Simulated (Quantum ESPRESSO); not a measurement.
# Infrared spectrum of CdTe from first principles

CdTe in the cubic space group F4̄3m, with a = 6.414 Å. The modes were computed with LDA in Quantum ESPRESSO (a plane-wave cutoff of 544 eV and 8 × 8 × 8 k-points), at the computed lattice constants. Each line is drawn with a width of 4 cm⁻¹, chosen for the plot; the lines are those of transverse modes, and the longitudinal ones of polar modes lie higher.

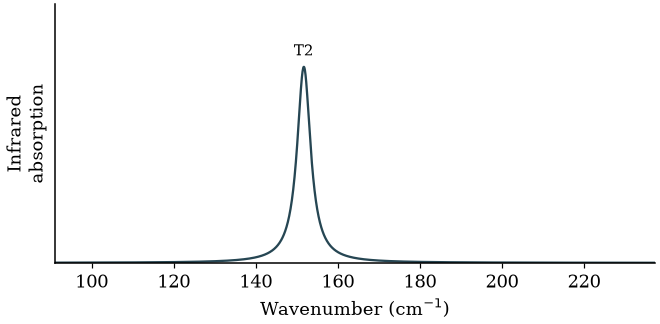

With two atoms in the primitive cell there are 3 optical modes. The two transverse ones lie at 151.7 cm⁻¹; the longitudinal one is lifted by its electric field.

Measured cost of this study's runs, whether or not they are used above (LDA, CdTe, 2 atoms, k-mesh 8×8×8, cutoff 40 Ry), on shared hosts:

| program | run | hardware | wall time |
| --- | --- | --- | --- |
| Quantum ESPRESSO's pw.x | SCF | 4 MPI ranks of AMD EPYC (Zen 3) | 14 s |
| Quantum ESPRESSO's ph.x | phonons by linear response | 4 MPI ranks of AMD EPYC (Zen 3) | 2.9 min |
| Quantum ESPRESSO's dynmat.x | zone-centre modes, IR and Raman | 1 thread of AMD EPYC (Zen 3) | 0.97 s |

Each time is that of one step. Some steps read the files of earlier runs, which need not all be listed here.

[This study's Quantum ESPRESSO runs used version 7.5.]
